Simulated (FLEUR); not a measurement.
# Collinear magnetic orders of EuO with FLEUR

Does EuO prefer parallel or opposed moments?

Program: FLEUR MaX-R8.1. Level of theory: PBE with U = 6 eV on Eu f; all-electron FLAPW, Dirac cores, scalar-relativistic bands. Results are calculated unless marked as measured.

### 1. The starting structure

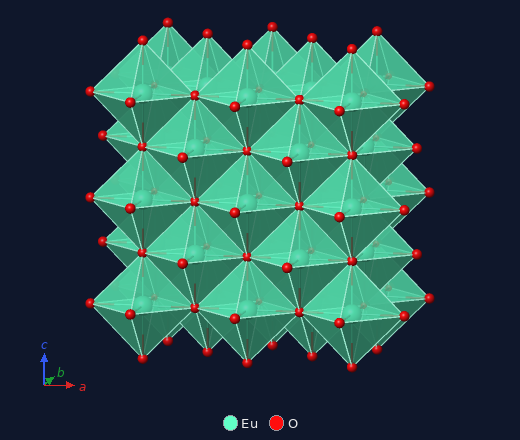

The starting structure, seen slightly off an axis (europium green, oxygen red). 2×1×2 cells are drawn. This picture shows the conventional cell, with its axes. Some periodic images of atoms are drawn too.

Structure file:

```cif
data_structure
_symmetry_space_group_name_H-M 'P 1'
_symmetry_Int_Tables_number 1
_cell_length_a 3.6373
_cell_length_b 3.6373
_cell_length_c 3.6373
_cell_angle_alpha 60.000
_cell_angle_beta 60.000
_cell_angle_gamma 60.000
_cell_volume 34.03
loop_
_atom_site_label
_atom_site_type_symbol
_atom_site_fract_x
_atom_site_fract_y
_atom_site_fract_z
_atom_site_occupancy
Eu1 Eu 0.00000 0.00000 0.00000 1
O2 O 0.50000 0.50000 0.50000 1
```

Steps with spin–orbit coupling that held too few empty states are left out.

### 2. Run 1 (ferro +)

The parallel start is the test of whether parallel moments hold. The U counters the self-interaction that shrinks the moments of a localised shell.

inpgen writes inp.xml from crystal.txt; cutoffs, mixing, functional, smearing and local orbitals are then set in the file. The k list default-1 (kpts.xml, not shown) is a Γ-centred 10×10×10 mesh; where the ranks do not divide the number of points, some are split in two of half the weight.

inp.xml reads:

```
<?xml version="1.0" encoding="UTF-8" standalone="no"?>
<fleurInput fleurInputVersion="0.39">
   <comment>
      EuO
   </comment>
   <calculationSetup>
      <cutoffs Kmax="3.6" Gmax="10.8" GmaxXC="10.8" numbands="0"/>
      <scfLoop itmax="120" minDistance="0.0001" maxIterBroyd="15" imix="Anderson" alpha="0.05" precondParam="0.0" spinf="2.0" sdNocoIR="T"/>
      <coreElectrons ctail="T" frcor="F" kcrel="0" coretail_lmax="0"/>
      <xcFunctional name="pbe" relativisticCorrections="F"/>
      <magnetism jspins="2"/>
      <soc l_soc="F" theta="0.0" phi="0.0" spav="F"/>
      <expertModes spex="0" secvar="F"/>
      <geometryOptimization l_f="F" forcealpha="1.0" forcemix="BFGS" epsdisp="0.00001" epsforce="0.00001"/>
      <ldaU l_linMix="F" mixParam="0.05" spinf="1.0"/>
   </calculationSetup>
   <cell>
      <bzIntegration valenceElectrons="23.0" mode="hist" fermiSmearingEnergy="0.00367493">
         <kPointListSelection listName="default-1"/>
         <xi:include xmlns:xi="http://www.w3.org/2001/XInclude" href="kpts.xml"> </xi:include>
      </bzIntegration>
      <xi:include xmlns:xi="http://www.w3.org/2001/XInclude" href="sym.xml"> </xi:include>
      <bulkLattice scale="1.0">
         <bravaisMatrix>
            <row-1>    0.0000000000000000     4.8602811061649698     4.8602811061649698</row-1>
            <row-2>    4.8602811061649698     0.0000000000000000     4.8602811061649698</row-2>
            <row-3>    4.8602811061649698     4.8602811061649698     0.0000000000000000</row-3>
         </bravaisMatrix>
      </bulkLattice>
   </cell>
   <atomSpecies>
      <species name="Europium (7.000" element="Eu" atomicNumber="63">
         <mtSphere radius="2.8" gridPoints="925" logIncrement="0.014"/>
         <atomicCutoffs lmax="10" lnonsphr="8"/>
         <electronConfig flipSpins="F">
            <coreConfig>(1s1/2) (2s1/2) (2p1/2) (2p3/2) (3s1/2) (3p1/2) (3p3/2) (4s1/2) (3d3/2) (3d5/2) (4p1/2) (4p3/2) (4d3/2) (4d5/2)</coreConfig>
            <valenceConfig>(5s1/2) (5p1/2) (5p3/2) (6s1/2) (4f5/2) (4f7/2)</valenceConfig>
            <stateOccupation state="(4f5/2)" spinUp="3.0" spinDown="0.0"/>
            <stateOccupation state="(4f7/2)" spinUp="4.0" spinDown="0.0"/>
         </electronConfig>
         <energyParameters s="6" p="6" d="5" f="4"/>
         <ldaU l="3" U="6.0" J="0.0" l_amf="F"/>
         <lo type="SCLO" l="0" n="5" eDeriv="0"/>
         <lo type="SCLO" l="1" n="5" eDeriv="0"/>
      </species>
      <species name="Oxygen (O)" element="O" atomicNumber="8">
         <mtSphere radius="1.71" gridPoints="565" logIncrement="0.019"/>
         <atomicCutoffs lmax="6" lnonsphr="4"/>
         <electronConfig flipSpins="F">
            <coreConfig>(1s1/2)</coreConfig>
            <valenceConfig>(2s1/2) (2p1/2) (2p3/2)</valenceConfig>
            <stateOccupation state="(2p1/2)" spinUp="0.666667" spinDown="0.666667"/>
            <stateOccupation state="(2p3/2)" spinUp="1.333333" spinDown="1.333333"/>
         </electronConfig>
         <energyParameters s="2" p="2" d="3" f="4"/>
      </species>
   </atomSpecies>
   <atomGroups>
      <atomGroup species="Europium (7.000">
         <relPos label="                   1">.0000000000 .0000000000 .0000000000</relPos>
         <force calculate="T" relaxXYZ="TTT"/>
      </atomGroup>
      <atomGroup species="Oxygen (O)">
         <relPos label="                   2">1.000/2.000 1.000/2.000 1.000/2.000</relPos>
         <force calculate="T" relaxXYZ="TTT"/>
      </atomGroup>
   </atomGroups>
   <output dos="F" band="F" slice="F">
      <bandDOS minEnergy="-.5*Htr" maxEnergy="0.5*Htr" sigma="0.015" storeEVData="T"/>
      <plotting iplot="0" polar="F">
         <plot TwoD="T" vec1="  1.0  0.0  0.0" vec2="  0.0  1.0  0.0" vec3="  0.0  0.0  1.0" zero="  0.0  0.0  0.0" file="plot"/>
      </plotting>
      <moessbauerParams electricFieldGradient="F" isomerShift="F" coreHyperfine="F" valenceHyperfine="F"/>
   </output>
</fleurInput>
```

crystal.txt reads:

```
EuO
&input film=F cartesian=F /
0.00000000000  2.57195000000  2.57195000000
2.57195000000  0.00000000000  2.57195000000
2.57195000000  2.57195000000  0.00000000000
1.8897261246
1.0 1.0 1.0

2
63 0.00000000000  0.00000000000  0.00000000000 : 7.000
8 0.50000000000  0.50000000000  0.50000000000

&kpt div1=10 div2=10 div3=10 gamma=T /
```

Run with:

```bash
> OMP_NUM_THREADS=1 inpgen -f crystal.txt > inpgen.log  # inp.xml is then edited as shown
> OMP_NUM_THREADS=1 mpirun -n 2 fleur_MPI > fleur.log
```

Log:

```text
Welcome to FLEUR        (www.flapw.de)
      MaX-Release 8.1          (www.max-centre.eu)

 ========== k-point set info ==========
 Selected k-point list: default-1
 k-point list type: mesh
 0 x 0 x 0
 Number of k points: 48

 ------------Calculation Setup---------------------------
 Number of MPI-tasks      :            2
 Number of PE/node        :            2
 Number of OMP-threads    :            1
 k-points in parallel     :            2
 pe's per k-point         :            1
 No of k-point loops      :           24
 Eigenvalue solver        :       lapack
 Number of basis functions:          202
 Approximate size of matrices (H+S) per k-point:         0.001 GB
 --------------------------------------------------------
 no density matrix found ... skipping LDA+U
 Reset of history
 Iteration:     1   Distance:      53.35653010 me/bohr^3
 Iteration:     2   Distance:      15.72526907 me/bohr^3
 Iteration:     3   Distance:      13.17436421 me/bohr^3
 Iteration:     4   Distance:      21.86814532 me/bohr^3
 Iteration:     5   Distance:       4.18767405 me/bohr^3
 Iteration:     6   Distance:       5.71465713 me/bohr^3
 Iteration:     7   Distance:       1.97857335 me/bohr^3
 Iteration:     8   Distance:       0.98631366 me/bohr^3
 Iteration:     9   Distance:       0.69672771 me/bohr^3
 Iteration:    10   Distance:       0.18891838 me/bohr^3
 Iteration:    11   Distance:       0.05766195 me/bohr^3
 Iteration:    12   Distance:       0.04589432 me/bohr^3
 Iteration:    13   Distance:       0.02431417 me/bohr^3
 Iteration:    14   Distance:       0.01673416 me/bohr^3
 Iteration:    15   Distance:       0.00392214 me/bohr^3
 Iteration:    16   Distance:       0.00272617 me/bohr^3
 Iteration:    17   Distance:       0.00225400 me/bohr^3
 Iteration:    18   Distance:       0.00098153 me/bohr^3
 Iteration:    19   Distance:       0.00028504 me/bohr^3
 Iteration:    20   Distance:       0.00009831 me/bohr^3

 ********************************************************************
 Run finished successfully
 Stop message:
   all done
 ********************************************************************

--- out.xml (last complete iteration) ---
<iteration numberForCurrentRun="   20" overallNumber="   20">
         [... left out ...]
         <bandgap value="0.3166771765" units="eV"/>
         <sumValenceSingleParticleEnergies value="-1.5260258130" units="Htr"/>
         <FermiEnergy value="0.3232070731" units="Htr"/>
         <valenceDensity>
            <mtCharges spin="1">
               <mtCharge atomType="1" total="11.1211553" s="1.0467750" p="2.9510566" d="0.2310362" f="6.8832200"/>
               <mtCharge atomType="2" total="2.6627189" s="0.8273463" p="1.8308002" d="0.0038231" f="0.0006270"/>
            </mtCharges>
            <mtCharges spin="2">
               <mtCharge atomType="1" total="4.1700691" s="1.0375889" p="2.9187589" d="0.1679193" f="0.0365152"/>
               <mtCharge atomType="2" total="2.7552903" s="0.8327701" p="1.9203445" d="0.0017786" f="0.0003249"/>
            </mtCharges>
            <spinDependentCharge spin="1" total="15.0000000" interstitial="1.2161258" mtSpheres="13.7838742"/>
            <spinDependentCharge spin="2" total="8.0000000" interstitial="1.0746405" mtSpheres="6.9253595"/>
            <totalCharge value="23.0000000000"/>
         </valenceDensity>
         [... left out ...]
         <allElectronCharges>
            <spinDependentCharge spin="1" total="39.0000000" interstitial="1.2161348" mtSpheres="37.7838652"/>
            <spinDependentCharge spin="2" total="32.0000000" interstitial="1.0746516" mtSpheres="30.9253484"/>
            <totalCharge value="70.9999999921"/>
         </allElectronCharges>
         <magneticMomentsInMTSpheres units="muBohr">
            <globalMagMoment atomType="1" vec="0.00000   0.00000   6.95109"/>
            <localMagMoment atomType="1" vec="0.00000   0.00000   6.95109"/>
            <globalMagMoment atomType="2" vec="0.00000   0.00000  -0.09257"/>
            <localMagMoment atomType="2" vec="0.00000   0.00000  -0.09257"/>
         </magneticMomentsInMTSpheres>
         <moessbauerParams unitsHFF="kG" unitsIS="e/bohr^3" unitsEFG="Htr/bohr^2">
         </moessbauerParams>
         <totalEnergy value="   -10927.8452864153" units="Htr">
            <sumOfEigenvalues value="    -6706.2810456002">
               <coreElectrons value="-6704.7550197872"/>
               <valenceElectrons value="-1.5260258130"/>
            </sumOfEigenvalues>
            <densityCoulombPotentialIntegral value="-18252.3623056548"/>
            <densityEffectivePotentialIntegral value="-18582.0132063830"/>
            <chargeDenXCDenIntegral value="-252.3552514272"/>
            <FockExchangeEnergyValence value="0.0000000000"/>
            <FockExchangeEnergyCore value="0.0000000000"/>
            <atomTypeDependentContributions atomType="1">
               <electronNucleiInteractionDifferentMTs value="13306.1075106597"/>
               <MadelungTerm value="-28.2016852627"/>
            </atomTypeDependentContributions>
            <atomTypeDependentContributions atomType="2">
               <electronNucleiInteractionDifferentMTs value="88.6527229377"/>
               <MadelungTerm value="-2.8253698966"/>
            </atomTypeDependentContributions>
            <dftUCorrection value="-0.7462458132"/>
            <tkbTimesEntropy value="0.0000857957"/>
            <freeEnergy value="-10927.8453722110"/>
            <extrapolationTo0K value="-10927.8453293131"/>
         </totalEnergy>
         <ldaUDensityMatrix>
            <densityMatrixFor spin="1" atomType="1" uIndex="1" l="3" U="6.00000000" J="0.00000000">
               (+0.98518,+0.00000) (+0.00000,+0.00000) (+0.00000,+0.00000) (+0.00000,+0.00000) (+0.00094,+0.00000) (+0.00000,+0.00000) (+0.00000,+0.00000)
               (+0.00000,+0.00000) (+0.97879,+0.00000) (+0.00000,+0.00000) (+0.00000,+0.00000) (+0.00000,+0.00000) (+0.00517,+0.00000) (+0.00000,+0.00000)
               (+0.00000,+0.00000) (+0.00000,+0.00000) (+0.98469,+0.00000) (+0.00000,+0.00000) (+0.00000,+0.00000) (+0.00000,+0.00000) (+0.00094,+0.00000)
               (+0.00000,+0.00000) (+0.00000,+0.00000) (+0.00000,+0.00000) (+0.98590,+0.00000) (+0.00000,+0.00000) (+0.00000,+0.00000) (+0.00000,+0.00000)
               (+0.00094,+0.00000) (+0.00000,+0.00000) (+0.00000,+0.00000) (+0.00000,+0.00000) (+0.98469,+0.00000) (+0.00000,+0.00000) (+0.00000,+0.00000)
               (+0.00000,+0.00000) (+0.00517,+0.00000) (+0.00000,+0.00000) (+0.00000,+0.00000) (+0.00000,+0.00000) (+0.97879,+0.00000) (+0.00000,+0.00000)
               (+0.00000,+0.00000) (+0.00000,+0.00000) (+0.00094,+0.00000) (+0.00000,+0.00000) (+0.00000,+0.00000) (+0.00000,+0.00000) (+0.98518,+0.00000)
            </densityMatrixFor>
            <densityMatrixFor spin="2" atomType="1" uIndex="1" l="3" U="6.00000000" J="0.00000000">
               (+0.00692,+0.00000) (+0.00000,+0.00000) (+0.00000,+0.00000) (+0.00000,+0.00000) (+0.00331,+0.00000) (+0.00000,+0.00000) (+0.00000,+0.00000)
               (+0.00000,+0.00000) (+0.00138,+0.00000) (+0.00000,+0.00000) (+0.00000,+0.00000) (+0.00000,+0.00000) (+0.00127,+0.00000) (+0.00000,+0.00000)
               (+0.00000,+0.00000) (+0.00000,+0.00000) (+0.00521,+0.00000) (+0.00000,+0.00000) (+0.00000,+0.00000) (+0.00000,+0.00000) (+0.00331,+0.00000)
               (+0.00000,+0.00000) (+0.00000,+0.00000) (+0.00000,+0.00000) (+0.00949,+0.00000) (+0.00000,+0.00000) (+0.00000,+0.00000) (+0.00000,+0.00000)
               (+0.00331,+0.00000) (+0.00000,+0.00000) (+0.00000,+0.00000) (+0.00000,+0.00000) (+0.00521,+0.00000) (+0.00000,+0.00000) (+0.00000,+0.00000)
               (+0.00000,+0.00000) (+0.00127,+0.00000) (+0.00000,+0.00000) (+0.00000,+0.00000) (+0.00000,+0.00000) (+0.00138,+0.00000) (+0.00000,+0.00000)
               (+0.00000,+0.00000) (+0.00000,+0.00000) (+0.00331,+0.00000) (+0.00000,+0.00000) (+0.00000,+0.00000) (+0.00000,+0.00000) (+0.00692,+0.00000)
            </densityMatrixFor>
         </ldaUDensityMatrix>
         <ldaUDensityMatrixConvergence>
            <distance spin="1" distance="0.000000"/>
            <distance spin="2" distance="0.000000"/>
         </ldaUDensityMatrixConvergence>
         <densityConvergence units="me/bohr^3">
            <chargeDensity spin="1" distance="0.0000685017"/>
            <chargeDensity spin="2" distance="0.0000389857"/>
            <overallChargeDensity distance="0.0000525315"/>
            <spinDensity distance="0.0000983116"/>
         </densityConvergence>
      </iteration>
```

The job ended after 32 s (2 MPI ranks of AMD EPYC 7R43, shared host; peak memory 0.17 GiB; 63 s of CPU time).

Spin moment in the muffin-tin sphere by atom:

```tsv
atom	spin moment in the muffin-tin sphere (μB)
Eu1	6.95
O2	-0.09
```

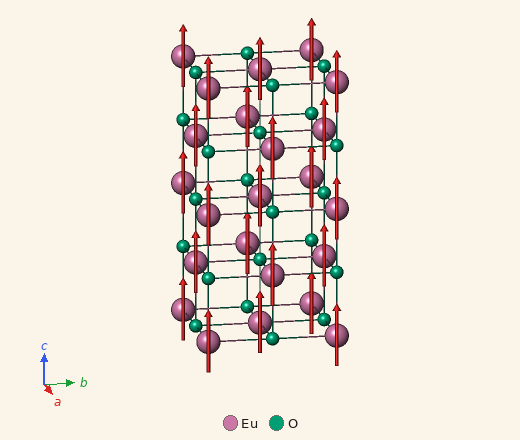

Spin moment in the muffin-tin sphere as arrows, the longest 6.95 μB. Up and down stand for the sign. Arrows give size and sign along the axis of quantisation, drawn up and down the page. 1×1×2 conventional cells are drawn. Some periodic images of atoms are drawn too.

Read from the output:

```
free energy                                                       : -297361.8213 eV
program's band gap on this mesh (in a metal only a level spacing) : 0.3167 eV
net moment                                                        : 7 μB
final state                                                       : ferromagnetic, with opposed induced moments
```

After 20 cycles the largest moment stands at 6.95 μB.

[end of part 1 of 2]

[Logs and program files are shortened in this print: banners, set-up blocks, solver, clock and traceback lines can be left out without a mark of their own.]

[Logs are printed without paths, hosts, clocks, repeated set-up lines and the standing remarks that a program may print on its own settings, such as how far it seeks lower states.]

[Hosts, paths, dates, database ids (printed as entryN), source tags and the programs' standing remarks are cut or masked in the printed files.]

[Where a cell is said to come from a database of computed structures, the database is the Materials Project.]
